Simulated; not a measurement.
# Which transitions make the dielectric constant of SrO?

SrO (space group Fm3̄m, No. 225), a = 5.133 Å. The run used PBE, for independent particles, on a mesh of 4 × 4 × 4 k-points, with Gaussian lines of 0.25 eV full width.

All transitions between bands add to the electrons' share of the dielectric constant, ε∞, each weighted by the inverse of its energy.

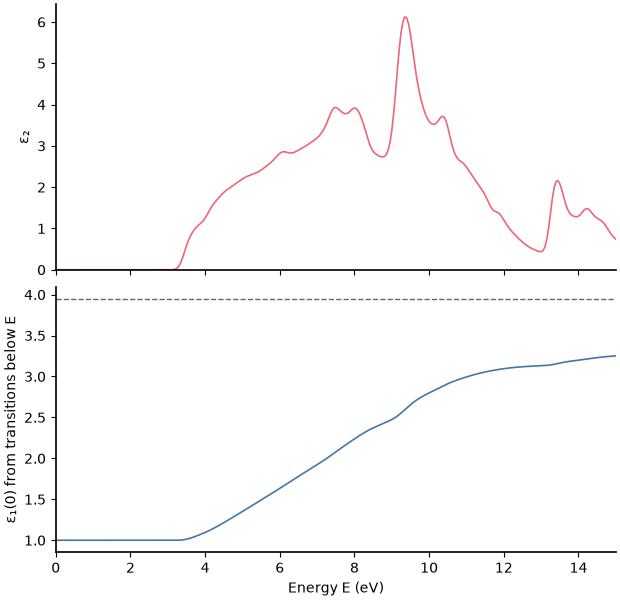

The lower curve adds up the transitions by ε₁(0) = 1 + (2/π) ∫ ε₂(E)/E dE, from zero to the energy on the axis. The dashed line marks where the run's own curve of ε₁ starts, 3.95. Half of what exceeds 1 is reached at 9.0 eV; transitions above 12 eV add 0.85. The integral ends at 3.25; the missing 0.70 belongs to transitions beyond the plot. Weighted with E instead of 1/E, the same integral counts electrons: up to 15 eV it comes to 3.8 electrons for each SrO.

Local fields, left out here, as a rule lower ε∞. The attraction between electron and hole is left out; it would move strength to lower energies. PBE as a rule gives too small a gap, and with it too large a dielectric constant.

Values given without a source come from calculations.

Measured cost: 1.3 s on 4 threads of Arm Neoverse V2, shared host (SCF and optical response, PBE, SrO, 2 atoms, k-mesh 8×8×8, cutoff 420 eV, dense mesh 4×4×4).
